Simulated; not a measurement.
# ErNb2: what a guessed cell relaxes into

Aim: relax a trial structure of ErNb2 and see where it ends.

Computed with an electronic-structure code (DFT PBE, scalar-relativistic, plane waves, PAW; 4f electrons in the core of a trivalent norm-conserving potential, unless a step's input says otherwise).

1 further run of the same task is left out (it didn't finish).

### Step 1. The starting structure

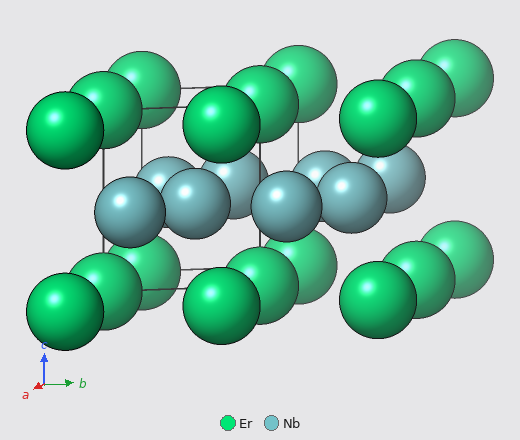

The starting structure, seen slightly off an axis (erbium green, niobium teal). 2×2×1 cells are drawn. Atoms on the faces are drawn again on the opposite ones.

As a file:

```xyz
3
Lattice="3.8226 0.0000 0.0000 -1.9113 3.3105 0.0000 0.0000 0.0000 4.2871" Properties=species:S:1:pos:R:3 pbc="T T T"
Er    0.0000    0.0000    0.0000
Nb    0.0000    2.2070    2.1435
Nb    1.9113    1.1035    2.1435
```

The cell is invented: species swapped into a database cell of ZrB2 (P6/mmm, No. 191), with Er on the Zr sites and Nb on the B sites. Its size is a rough estimate.

### Step 2. The guess as it stands, on a coarse mesh

input.yaml reads:

```yaml
crystal:
  lattice:
    - [3.82260135, 0.0, 0.0]
    - [-1.91130068, 3.31046988, 0.0]
    - [0.0, 0.0, 4.28705835]
  atoms:
    - { symbol: Er, position: [0.0, 0.0, 0.0] }
    - { symbol: Nb, position: [0.33333333, 0.66666667, 0.5] }
    - { symbol: Nb, position: [0.66666667, 0.33333333, 0.5] }
basis:
  ecutwfc: 770
kpoints:
  mp_grid: { grid: [6, 6, 4] }
hamiltonian:
  xc: pbe
  pseudopotentials:
    kind: paw
    paw: { Er: "pseudopotentials/pbe/nc/lanthanide_3plus/Er.nc.paw" }
scf:
  occupations: { method: gaussian, width: 0.1 }
  lower_state_search: "off"
output:
  forces: true
  stress: true
  eigenvalues: true
```

Launch:

```bash
$ dft run input.yaml --threads 1 --pin off --max-ram 2560MiB --backend cpu --events-out ev --progress --plain --runs-dir out
```

What it wrote, shortened:

```text
[...]
SCF converged after 7 iterations
Free energy (F): -10328.534721 eV
[...]
E sigma→0 (E₀):  -10328.524731 eV
Entropy (-TS):   -0.019979 eV (-6.660 meV/atom)
Fermi energy:    17.627198 eV
[...]
--- Forces (eV/Å), atoms counted from 1 ---
  atom   1  Er    -0.00000000    -0.00000000     0.00000000
  atom   2  Nb     0.00000000     0.00000000     0.00000000
  atom   3  Nb    -0.00000000    -0.00000000     0.00000000
[...]
--- Stress (GPa, compression-positive) ---
       58.989297      -0.000000       0.000000
       -0.000000      58.989297       0.000000
        0.000000       0.000000      19.304437
  P = ⅓ Tr σ = 45.7610 GPa (457.610 kbar)
--- Band table (eV; the first three rows and the last of 21) ---
  k-point 0: bands = ["-37.1625", "-35.1306", "-31.9655", "-14.6923", "-14.6923", "-12.9773", "-11.4393", "-10.7720", "-10.7720", "-5.9480", "-5.7964", "-5.7964", "12.1489", "13.8296", "16.1995", "16.1995", "18.0796", "18.0796", "18.7160", "18.7160", "19.4529", "19.4529", "20.6647"]
[...]
```

Wall time 6.8 s (1 thread of Intel Xeon at 2.50GHz (Skylake/Cascade Lake), shared host); peak memory 0.37 GiB.

Read-out: pressure 45.8 GPa, largest force 0.00 eV/Å, gap on this mesh none (metal). A cheap, loose relaxation comes first.

(Continued in part 2 of 3.)
